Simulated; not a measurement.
# Infrared lines of CsBr

CsBr (space group Pm3̄m, No. 221); a = 4.324 Å. Zone-centre modes computed with r²SCAN by linear response (a plane-wave cutoff of 500 eV and 6 × 6 × 6 k-points), at the computed lattice constants. Each line is drawn with a width of 4 cm⁻¹, chosen for the plot; the lines are those of transverse modes, and the longitudinal ones of polar modes lie higher.

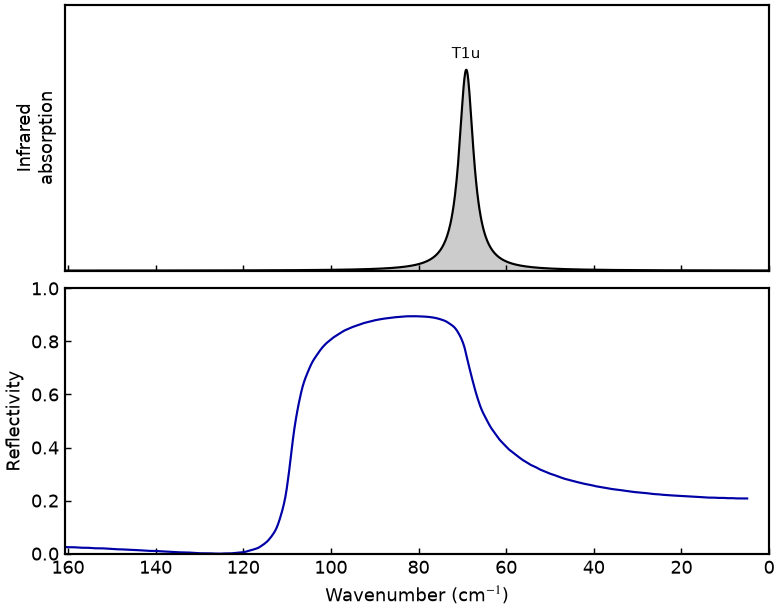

With two atoms in the primitive cell there are 3 optical modes. The two transverse ones lie at 69.1 cm⁻¹; the longitudinal one is lifted by its electric field. The vibrations raise the dielectric constant from 2.86 (electrons alone) to 7.14. By the Lyddane–Sachs–Teller relation the longitudinal partner of the single infrared mode then lies at 109 cm⁻¹. More than 80 % of the light is reflected from about 70 to 100 cm⁻¹: the reststrahlen band. The reflectivity treats each mode as an oscillator whose damping is assumed to be 2 % of its frequency.

Run time: 2.4 min on 4 threads of Intel Xeon at 2.50GHz (Skylake/Cascade Lake), shared host (DFPT phonons, r2SCAN, CsBr, 2 atoms, k-mesh 6×6×6, cutoff 500 eV).
